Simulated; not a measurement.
System: Re.

The calculation's input:

```
crystal:
  lattice:
    - [2.7608, 0.0, 0.0]
    - [-1.3804, 2.3909229348, 0.0]
    - [0.0, 0.0, 4.4582]
  atoms:
    - { symbol: Re, position: [0.6666666667, 0.3333333333, 0.75] }
    - { symbol: Re, position: [0.3333333333, 0.6666666667, 0.25] }
hamiltonian:
  xc: pbe
  pseudopotentials: { kind: paw }
kpoints:
  mp_grid: { grid: [11, 11, 6] }
scf:
  occupations: { method: gaussian, width: 0.015 }
output:
  forces: true
  stress: true
  eigenvalues: true
  write_density: true
  write_potential: true
  elf: true
  volumetric_format: npy
```

Launched as:

```sh
dft run input.yaml --threads 2 --pin off --max-ram 5632MiB --backend cpu --events-out ev --progress --plain --runs-dir out
```

Below, planes, directions and counts refer to the conventional cell (a = 2.76 Å, b = 2.76 Å, c = 4.46 Å, α = 90.00°, β = 90.00°, γ = 120.00°).

Space group P6₃/mmc; computed pressure about 6 GPa in this cell.

Level of theory: Kohn-Sham DFT of a periodic cell, PBE, built-in PAW.

Q: What will maps of the valence pseudo-density and electron localisation function show?

A: Re–Re (2.76 Å): ρ at the midpoint is about 0.42 e/Å³; the ELF is about 0.40 at the midpoint.

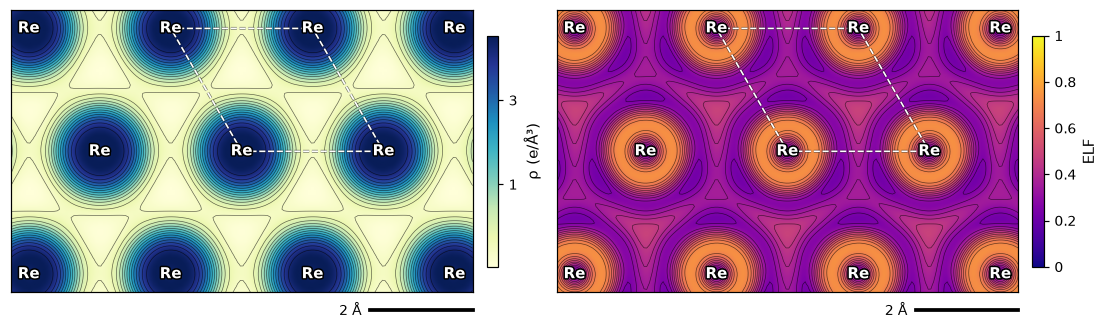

Computed valence pseudo-density and electron localisation function on the (001) plane of the conventional cell, in this order. 

Core electrons are frozen (PAW), and the valence fields are smoothed inside the atomic spheres.

The PBE single point behind this (2 atoms in its input) needed 2.4 s on 2 threads of Intel Xeon at 2.5 GHz (Skylake/Cascade Lake), with a peak memory of 0.34 GiB. The host was shared with other jobs. The program was a development build.
